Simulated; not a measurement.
# A ladder of settings on KSrCO3F(011) slab (56 atoms), part 3 of 4

Aim: see how far forces, energy and gap of KSrCO3F(011) slab (56 atoms) move when the settings change, and what each change costs. A setting counts as converged where the r.m.s. difference of forces stays under 1 % of the r.m.s. force.

Kohn-Sham DFT, PBE, PAW (set soft_2), plane waves.

The cell: 8 K, 8 Sr, 8 C, 24 O and 8 F. Beside vacuum, support functions can miss their usual error bounds without a warning.

So far. Step 6 (Cutoff 600 eV): Forces differ from the reference by 5.3 meV/Å r.m.s., 0.15 % of their size, well within a tolerance of 1 %; the energy by -4.1 meV/atom. It took 47 s and 10 cycles; the reference's time can't be set against it, since the two runs asked for unlike analyses. Step 7 (Spin polarised): Forces differ from the reference by 0.025 meV/Å r.m.s., 7.0e-4 % of their size. It took 43 s and 15 cycles; the reference's time can't be set against it, since the two runs asked for unlike analyses.

### Step 8. Isolated slab (cell lengthened by the program)

Periodic images along the normal couple through the vacuum; this run cuts them off.

File input.yaml:

```yaml
crystal:
  lattice:
    - [10.5196, 0.0, 0.0]
    - [-5.2598, 13.084, 0.0]
    - [0.0, 0.0, 20.45744]
  atoms:
    [... the 56 atom lines of step 2 ...]
  periodic: [true, true, false]
kpoints:
  mp_grid: { grid: [2, 1, 1] }
hamiltonian:
  xc: pbe
scf:
  occupations: { method: fermi_dirac, width: 0.05 }
output:
  forces: true
  populations: true
  dos:
    method: { smearing: { sigma: 0.1 } }
    de: 0.1
    projected: { site_lists: { C: [C], F: [F], K: [K], O: [O], Sr: [Sr] } }
  eigenvalues: true
  write_density: true
  write_potential: true
  volumetric_format: npy
```

Run with:

```sh
dft run input.yaml --threads 8 --pin off --max-ram 15872MiB --backend cpu --events-out ev --progress --plain --runs-dir out
```

Numbers of over 12 decimals in the logs are rounded to 6 here.

Log:

```text
Warning: crystal.periodic: the lattice vector that does not repeat stood 0.000° off the slab's normal, 20.457 Å along it as the deck builds it. The run solves the slab on a vector along the normal, 37.101 Å long, with every atom where it was (on the deck's vector they left 13.81 Å outside them, and the widest stretch free of ions among them is 1.43 Å). [...]
crystal.periodic: the lattice vector that does not repeat stood 0.000° off the slab's normal, 20.457 Å along it as the deck builds it. The run solves the slab on a vector along the normal, 37.101 Å long, with every atom where it was (on the deck's vector they left 13.81 Å outside them, [...]
[...]
Crystal: 56 atoms, lattice volume = 5106.583 Å³
Basis set: ecut = 420 eV, 99865 PW (Γ), exchange–correlation on 144×192×500 points (8 copies of the dense FFT grid, shifted against one another)
Bands: 248, of which v1, the nominal top of the filled ones, is band 192 counted from 1 (191 counted from 0)
Symmetry: 1 space group operations
[...]
k-points: 2
[...]
SCF iter   1: F=—  HF=-62780.972065 eV  |F-HF|=—  |Δ(HF+E_count)|=         —  Δρ=2.15e-3  dr2=3.67e-1  ethr=1.77e-3  ⟨swp⟩=12.5  Hψ=3476  notcnv=0  defer=79
[...]
SCF iter   9: F=—  HF=-62780.917244 eV  |F-HF|=—  |Δ(HF+E_count)|=   3.14e-7  Δρ=2.23e-6  dr2=1.52e-7  ethr=2.90e-10  ⟨swp⟩=3.0  Hψ=822  notcnv=0  defer=99
SCF iter  10: F=-62780.917244 eV  HF=-62780.917244 eV  |F-HF|=2.16e-8  |Δ(HF+E_count)|=   1.19e-7  Δρ=1.01e-6  dr2=3.25e-8  ethr=2.60e-11  ⟨swp⟩=40.5  Hψ=7024  notcnv=0
SCF 1 converged in 10 iterations: F = -62780.917244 eV  dr2 = 3.25e-8
[...]
SCF converged after 10 iterations
Free energy (F): -62780.917244 eV
[...]
Internal energy: -62780.917243 eV  (E = F + TS)
E sigma→0 (E₀):  -62780.917243 eV
Entropy (-TS):   -0.000001 eV (-0.000 meV/atom)
Fermi energy:    -4.448982 eV
[...]
Σ components = -62780.917244   (vs F -62780.917244, Δ=0.00e0)
--- Forces (eV/Å), atoms counted from 1 ---
  atom   1  K      0.04933980    -0.39083611    -0.23134512
  atom   2  Sr    -0.29688871     2.43447783    -1.17859783
  atom   3  C      1.88270166     4.36829307     3.91394900
  atom   4  O     -2.18165295    -1.74791111    -1.01840675
[...]
atom  56  F     -0.12086955     0.86189913    -1.04462701
  max |Σ_I F_I| component: 2.16e-4 eV/Å
--- Band table (eV) ---
[...]
° read free of the cell's end (the report's vacuum.weakly_bound_levels)
  °? not known for the slab's own: over its row's bound_up_to_ev there, or no deeper under its free states than its continued_xc_part_ev in size
--- Löwdin populations: 56 sites ---
  site symbol       q [e]
     0      K      8.1627
     1     Sr      8.1844
     2      C      3.3330
[...]
55      F      7.7856
  spilling = 0.010659 (of n_electrons = 384.000000)
```

It took 58 s on 8 threads of Arm Neoverse V2, shared host; peak memory 11 GiB.

The program notes that it set the height of the cell itself.

Forces differ from the reference by 3.4 meV/Å r.m.s., 0.092 % of their size; the gap by -0.011 eV. It took 58 s and 10 cycles; the reference's time can't be set against it, since the two runs asked for unlike analyses.

Read from the output:

```yaml
free_energy: -62780.9172 eV
free_energy_per_atom: -1121.0878 eV/atom
scf_cycles: 10
r_m_s_force_component: 3.664 eV/Å
longest_force: 21.91 eV/Å
fermi_energy: -4.449 eV
spacing_of_highest_filled_and_lowest_empty_level: 1.546 eV
potential_4p5_a_over_the_upper_face: 4.513 eV
potential_4p5_a_under_the_lower_face: 4.385 eV
spilling_of_the_projection: 0.01066
```

Length of the force by element and coordination:

```tsv
element	coordination	atoms	mean length of the force (eV/Å)	spread	least	most
C	all	8	10.7	4.76	6.10	21.8
F	all	8	0.912	0.422	0.163	1.40
F	2	4	1.16	0.193	0.875	1.40
F	5	4	0.661	0.439	0.163	1.36
K	all	8	0.566	0.22	0.312	0.962
K	6	4	0.700	0.209	0.376	0.962
K	7	4	0.432	0.131	0.312	0.636
O	all	24	5.16	4.45	0.434	21.9
O	3	8	4.83	2.59	1.89	10.1
O	4	4	3.18	1.77	1.32	5.35
O	5	12	6.03	5.66	0.434	21.9
Sr	all	8	1.95	0.675	0.969	2.91
Sr	6	4	2.01	0.645	1.01	2.72
Sr	7	4	1.89	0.699	0.969	2.91
```

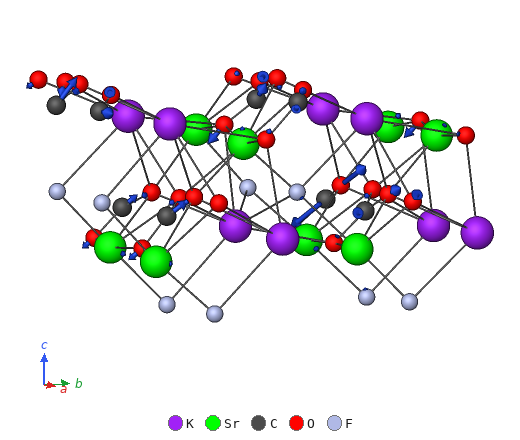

Forces as arrows; the longest in the cell is 21.9 eV/Å.

Löwdin charges by element and coordination (they lack the spilled electrons, 0.073 e an atom on average):

```tsv
element	coordination	atoms	mean charge (e)	spread	least	most
C	all	8	0.656	0.0251	0.612	0.700
F	all	8	-0.790	0.0049	-0.797	-0.784
F	2	4	-0.795	0.0013	-0.797	-0.794
F	5	4	-0.786	8.0e-4	-0.786	-0.784
K	all	8	0.845	0.006	0.837	0.856
K	6	4	0.850	0.0043	0.846	0.856
K	7	4	0.840	0.0016	0.837	0.842
O	all	24	-0.666	0.0997	-0.855	-0.464
O	3	8	-0.636	0.0907	-0.747	-0.464
O	4	4	-0.667	0.113	-0.855	-0.566
O	5	12	-0.687	0.0954	-0.803	-0.486
Sr	all	8	1.80	0.0182	1.77	1.82
Sr	6	4	1.82	0.0046	1.81	1.82
Sr	7	4	1.78	0.0073	1.77	1.79
```

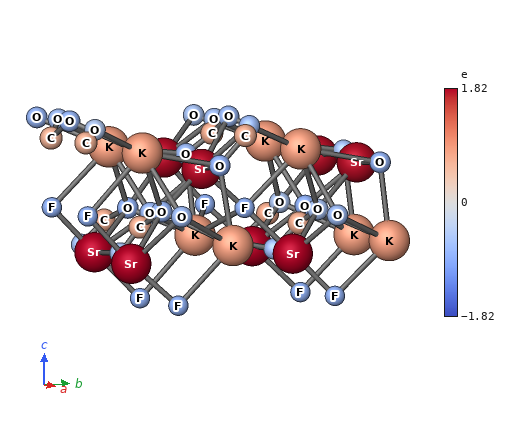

Atoms coloured by Löwdin charge.

Density of states as counts of states in windows of 1 eV (from the Fermi level), total and the larger projections:

```tsv
from (eV)	to (eV)	total	O p	F p	C p	O s
-14	-11	0.0	0.0	0.0	0.0	0.0
-11	-10	9.9	5.8	0.0	0.8	2.2
-10	-9	12.8	8.0	0.0	1.7	2.2
-9	-8	17.3	10.6	0.0	2.9	2.6
-8	-7	13.5	8.6	0.1	3.2	1.2
-7	-6	28.8	7.0	17.2	2.0	1.4
-6	-5	14.8	8.5	5.6	0.1	0.0
-5	-4	19.4	18.1	0.2	0.1	0.1
-4	-3	35.4	20.4	13.4	0.2	0.1
-3	-2	26.3	15.4	9.8	0.1	0.1
-2	-1	10.1	9.7	0.0	0.1	0.0
-1	0	3.8	3.6	0.0	0.0	0.0
0	1	1.1	0.0	0.0	0.0	0.1
1	2	9.4	0.4	0.1	0.2	0.3
2	3	19.1	2.6	0.1	2.9	0.2
3	4	32.6	2.4	0.2	2.6	0.2
```

Between -26 and -14 eV lie 158 more states.

The stored curve holds about 350 of the 384 electrons; the rest, give or take the few that broadening carries across the Fermi level, lie in deeper levels below its range.

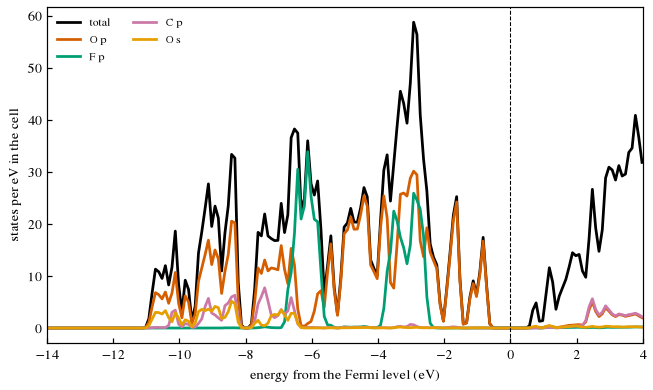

Total and projected density of states, with the broadening of the input.

The levels nearest the highest filled one (over half full), pooled over k-points and spins:

```tsv
level less the highest filled one (eV)	occupation
-0.383	2
-0.301	2
-0.126	2
-0.0209	2
-0.0087	2
0	2
1.55	0
1.90	0
2.01	0
2.05	0
2.29	0
2.42	0
```

Planar average of the electrostatic potential energy along the normal, with the Fermi level as zero, after a running mean with a triangular window 4 Å wide at its base:

```tsv
height (Å)	potential energy (eV)
0.0	4.39
1.5	4.39
3.0	4.38
4.5	4.37
5.9	3.58
7.4	-0.45
8.9	-5.63
10.4	-4.47
11.9	-4.98
13.4	-2.20
14.8	3.25
16.3	4.49
17.8	4.51
19.1	4.51
20.6	4.51
22.1	4.51
23.6	4.51
25.1	4.51
26.6	4.51
28.0	4.49
29.5	4.41
31.0	4.39
32.5	4.39
34.0	4.39
35.5	4.39
37.0	4.39
```

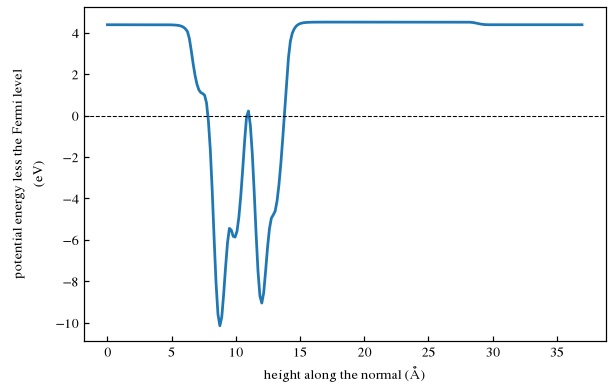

Planar average of the electrostatic potential energy; the dashed line is the Fermi level.

### Step 9. Another setting: basis.xc_grid = 4 and scf.mixing.preconditioner = "ldos"

Changed here: basis.xc_grid = 4 and scf.mixing.preconditioner = "ldos".

File input.yaml:

```yaml
crystal:
  lattice:
    - [10.5196, 0.0, 0.0]
    - [-5.2598, 13.084, 0.0]
    - [0.0, 0.0, 20.45744]
  atoms:
    [... the 56 atom lines of step 2 ...]
kpoints:
  mp_grid: { grid: [2, 1, 1] }
hamiltonian:
  xc: pbe
scf:
  occupations: { method: fermi_dirac, width: 0.05 }
  mixing: { preconditioner: ldos }
output:
  forces: true
  populations: true
  dos:
    method: { smearing: { sigma: 0.08 } }
    de: 0.1
    projected: { site_lists: { C: [C], F: [F], K: [K], O: [O], Sr: [Sr] } }
  eigenvalues: true
basis:
  xc_grid: 4
```

Log:

```text
[...]
Crystal: 56 atoms, lattice volume = 2815.730 Å³
Basis set: ecut = 420 eV, 55111 PW (Γ), exchange–correlation on 288×384×576 points (64 copies of the dense FFT grid, shifted against one another)
Bands: 248, of which v1, the nominal top of the filled ones, is band 192 counted from 1 (191 counted from 0)
Symmetry: 1 space group operations
[...]
k-points: 2
[...]
SCF iter   1: F=—  HF=-62780.951849 eV  |F-HF|=—  |Δ(HF+E_count)|=         —  Δρ=2.84e-3  dr2=3.03e-1  ethr=1.77e-3  ⟨swp⟩=9.5  Hψ=2805  notcnv=0  defer=76
SCF iter   2: F=—  HF=-62781.276829 eV  |F-HF|=—  |Δ(HF+E_count)|=   3.25e-1  Δρ=7.01e-3  dr2=1.55e0  ethr=7.89e-5  ⟨swp⟩=4.0  Hψ=1100  notcnv=0  defer=99
[...]
SCF iter   9: F=—  HF=-62780.918723 eV  |F-HF|=—  |Δ(HF+E_count)|=   1.24e-6  Δρ=4.05e-6  dr2=2.98e-7  ethr=5.51e-10  ⟨swp⟩=2.0  Hψ=733  notcnv=0  defer=94
SCF iter  10: F=-62780.918724 eV  HF=-62780.918724 eV  |F-HF|=1.75e-8  |Δ(HF+E_count)|=   2.01e-7  Δρ=1.74e-6  dr2=4.08e-8  ethr=2.60e-11  ⟨swp⟩=24.0  Hψ=3709  notcnv=0
SCF 1 converged in 10 iterations: F = -62780.918724 eV  dr2 = 4.08e-8
[...]
SCF converged after 10 iterations
Free energy (F): -62780.918724 eV
[...]
Internal energy: -62780.918723 eV  (E = F + TS)
E sigma→0 (E₀):  -62780.918723 eV
Entropy (-TS):   -0.000000 eV (-0.000 meV/atom)
Fermi energy:    -0.740588 eV
[...]
Σ components = -62780.918724   (vs F -62780.918724, Δ=0.00e0)
--- Forces (eV/Å), atoms counted from 1 ---
  atom   1  K      0.04934246    -0.39119451    -0.23537972
  atom   2  Sr    -0.29681500     2.43611803    -1.18785101
  atom   3  C      1.88301074     4.36382439     3.90880486
  atom   4  O     -2.18108926    -1.74628903    -1.01430991
[...]
atom  56  F     -0.12084564     0.86039123    -1.04040983
  max |Σ_I F_I| component: 9.09e-5 eV/Å
--- Band table (eV) ---
[...]
--- Löwdin populations: 56 sites ---
  site symbol       q [e]
     0      K      8.1627
     1     Sr      8.1843
     2      C      3.3330
[...]
55      F      7.7855
  spilling = 0.010659 (of n_electrons = 384.000000)
```

The job ended after 29 s (8 threads; peak memory 8 GiB; 3.8 min of CPU time).

Forces differ from the reference by 0.018 meV/Å r.m.s., 5.0e-4 % of their size, well within a tolerance of 1 %.

### Step 10. What each setting buys

Differences are against the plane-wave reference (Kohn-Sham DFT, PBE, PAW (set soft_2), plane waves), whose r.m.s. force component is 3.66 eV/Å. Energies are set beside the reference only for runs with its functional, potentials and electron count. Times are for 8 threads of Arm Neoverse V2, shared host. The reference's time includes the DOS, ELF and grids, which some other runs skip.

```tsv
run	Δ force, r.m.s. (meV/Å)	share of r.m.s. force (%)	Δ energy (meV/atom)	Δ gap (eV)	cycles	time	host memory (GiB)
reference	-	-	-	-	10	28 s	6.3
functional BLYP	97.7	2.67	-	-0.023	10	26 s	6.3
r2SCAN+rVV10 (500 eV)	201	5.48	-	0.524	10	2.1 min	14
support functions medium	8.47	0.231	-5.28	6.0e-4	13	93 s	6.2
cutoff 600 eV	5.32	0.145	-4.08	7.0e-4	10	47 s	11
spin polarised §	0.025	7.0e-4	0	0	15	43 s	9.8
isolated slab (cell lengthened by the program)	3.37	0.0921	0.0188	-0.0108	10	58 s	11
basis.xc_grid = 4 and scf.mixing.preconditioner = "ldos"	0.018	5.0e-4	-0.0077	-1.0e-4	10	29 s	8.0
```

§ No starting moments were typed, so this run doesn't test for magnetism.

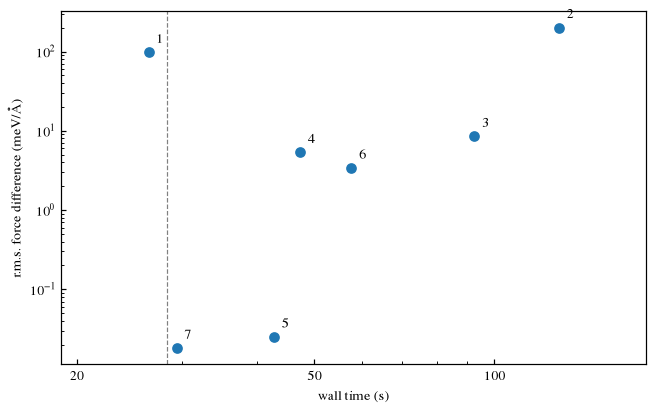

Force difference from the reference against wall time; the dashed line marks the reference's time. Points: 1 functional BLYP; 2 r2SCAN+rVV10 (500 eV); 3 support functions medium; 4 cutoff 600 eV; 5 spin polarised; 6 isolated slab (cell lengthened by the program); 7 basis.xc_grid = 4 and scf.mixing.preconditioner = "ldos".

### Step 11. The reference in detail

With the settings judged, the reference run is read for its physics.

Neighbours are counted within 1.73 Å (O-C), 3.43 Å (O-K), 3.23 Å (O-Sr), 3.46 Å (F-K), 2.95 Å (F-Sr).

Length of the force by element and coordination:

```tsv
element	coordination	atoms	mean length of the force (eV/Å)	spread	least	most
C	all	8	10.7	4.76	6.10	21.8
F	all	8	0.913	0.424	0.160	1.40
F	2	4	1.17	0.195	0.877	1.40
F	5	4	0.659	0.438	0.160	1.36
K	all	8	0.565	0.219	0.312	0.960
K	6	4	0.697	0.209	0.374	0.960
K	7	4	0.433	0.132	0.312	0.638
O	all	24	5.15	4.45	0.432	21.9
O	3	8	4.83	2.59	1.89	10.1
O	4	4	3.18	1.77	1.33	5.35
O	5	12	6.03	5.66	0.432	21.9
Sr	all	8	1.95	0.675	0.965	2.90
Sr	6	4	2.02	0.645	1.02	2.73
Sr	7	4	1.88	0.697	0.965	2.90
```

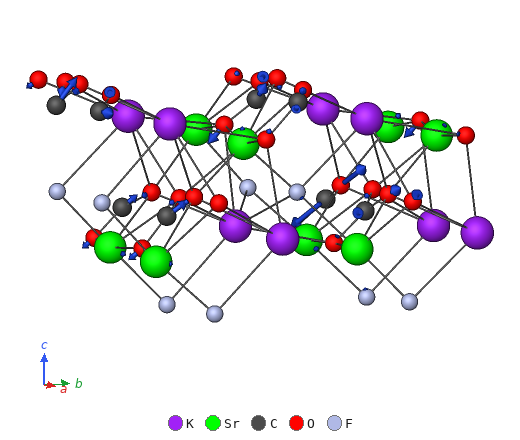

Forces as arrows; the longest in the cell is 21.9 eV/Å.

Löwdin charges by element and coordination (they lack the spilled electrons, 0.073 e an atom on average):

```tsv
element	coordination	atoms	mean charge (e)	spread	least	most
C	all	8	0.656	0.0251	0.612	0.700
F	all	8	-0.790	0.0049	-0.797	-0.784
F	2	4	-0.795	0.0013	-0.797	-0.794
F	5	4	-0.786	8.0e-4	-0.786	-0.784
K	all	8	0.845	0.006	0.837	0.856
K	6	4	0.850	0.0043	0.846	0.856
K	7	4	0.840	0.0016	0.837	0.842
O	all	24	-0.666	0.0997	-0.855	-0.464
O	3	8	-0.636	0.0908	-0.747	-0.464
O	4	4	-0.667	0.113	-0.855	-0.566
O	5	12	-0.687	0.0953	-0.804	-0.486
Sr	all	8	1.80	0.0182	1.77	1.82
Sr	6	4	1.82	0.0046	1.81	1.82
Sr	7	4	1.78	0.0073	1.77	1.79
```

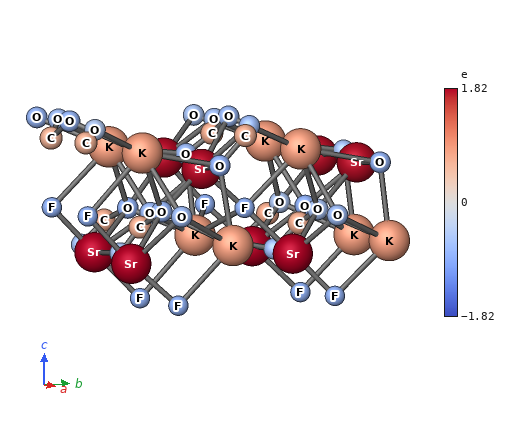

Atoms coloured by Löwdin charge.

Density of states as counts of states in windows of 1 eV (from the Fermi level), total and the larger projections:

```tsv
from (eV)	to (eV)	total	O p	F p	C p	O s
-14	-11	0.0	0.0	0.0	0.0	0.0
-11	-10	9.9	5.8	0.0	0.8	2.2
-10	-9	12.9	8.1	0.0	1.8	2.2
-9	-8	17.1	10.6	0.0	2.9	2.6
-8	-7	13.8	8.8	0.1	3.2	1.2
-7	-6	28.6	6.7	17.3	1.9	1.4
-6	-5	14.8	8.5	5.5	0.1	0.0
-5	-4	19.4	18.2	0.2	0.1	0.1
-4	-3	35.5	20.6	13.3	0.2	0.1
-3	-2	26.1	15.1	9.9	0.1	0.1
-2	-1	10.2	9.7	0.0	0.1	0.0
-1	0	3.6	3.5	0.0	0.0	0.0
0	1	1.2	0.0	0.0	0.0	0.1
1	2	9.5	0.4	0.1	0.2	0.3
2	3	19.3	2.6	0.1	2.9	0.2
3	4	32.5	2.4	0.2	2.6	0.2
```

Between -26 and -14 eV lie 158 more states.

The stored curve holds about 350 of the 384 electrons; the rest, give or take the few that broadening carries across the Fermi level, lie in deeper levels below its range.

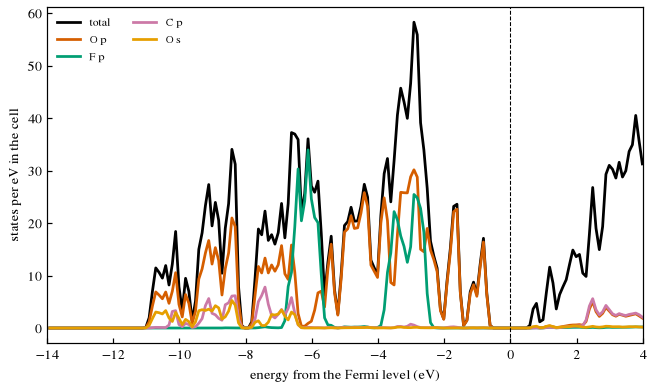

Total and projected density of states, with the broadening of the input.

The levels nearest the highest filled one (over half full), pooled over k-points and spins:

```tsv
level less the highest filled one (eV)	occupation
-0.384	2
-0.302	2
-0.127	2
-0.0209	2
-0.0095	2
0	2
1.56	0
1.91	0
2.02	0
2.06	0
2.30	0
2.43	0
```

Planar average of the electrostatic potential energy along the normal, with the Fermi level as zero, after a running mean with a triangular window 4 Å wide at its base:

```tsv
height (Å)	potential energy (eV)
0.0	4.46
0.9	4.45
1.6	4.44
2.4	4.44
3.3	4.43
4.1	4.42
4.8	4.33
5.7	3.84
6.5	2.51
7.2	0.20
8.1	-3.23
9.0	-5.56
9.8	-5.22
10.5	-4.39
11.4	-4.46
12.2	-4.89
13.1	-3.22
13.8	-0.37
14.6	2.69
15.5	4.16
16.2	4.46
17.0	4.48
17.9	4.47
18.8	4.47
19.5	4.46
20.3	4.46
```

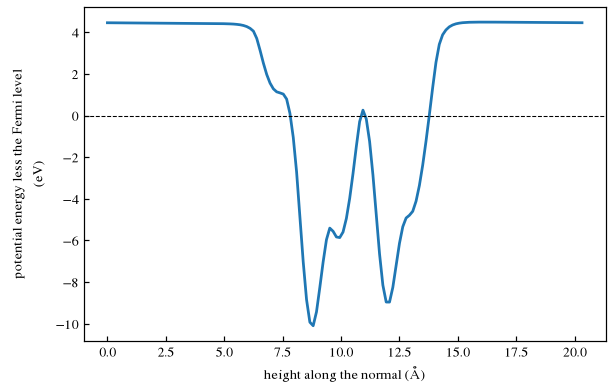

Planar average of the electrostatic potential energy; the dashed line is the Fermi level.

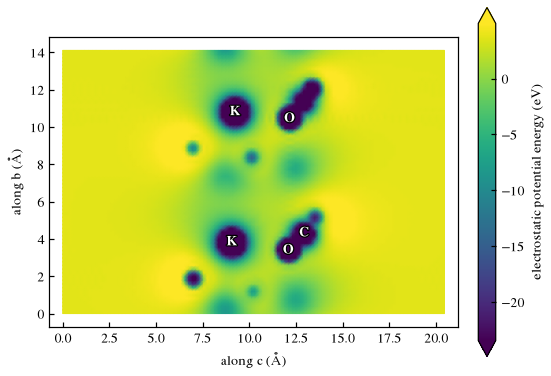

Electrostatic potential energy in the cb plane at fractional x = 0.397, with atoms of K and C and O within 0.2 Å of it. With pseudopotentials it is smooth inside the atoms' cores, unlike the true potential. The map starts off the cell's origin, so that atoms lie inside it.

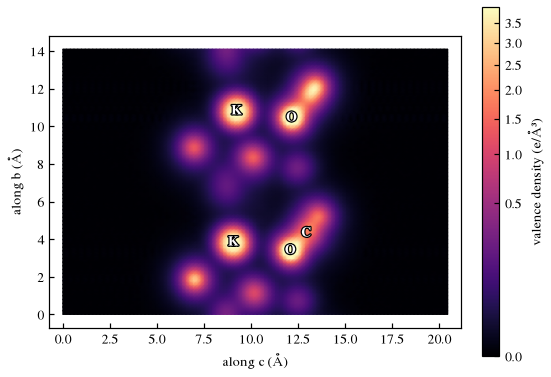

Valence density in the cb plane at fractional x = 0.397, with atoms of K and C and O within 0.2 Å of it. It is the smooth field of the valence electrons, not physical close to the nuclei. The map starts off the cell's origin, so that atoms lie inside it. The colour scale is stretched toward low values.

Mean Löwdin charges: C +0.66, F -0.79, K +0.84, O -0.67, Sr +1.80 e (they miss 1.1 % of the electrons, so they add up to more than the cell's charge). The potential stands 5.28 eV above the highest filled level over the upper face and 5.24 eV under the lower one, a reading of the ionisation potential at this level on the run's k-points, but a rough one: there is no dipole correction, and the values are taken inside the vacuum, not at the faces.

(Part 3 of 4 ends here.)

[Logs are printed without paths, hosts, clocks, repeated set-up lines and the standing remarks that a program may print on its own settings, such as how far it seeks lower states.]

[Hosts, paths, dates, database ids (printed as entryN), source tags and the programs' standing remarks are cut or masked in the printed files.]
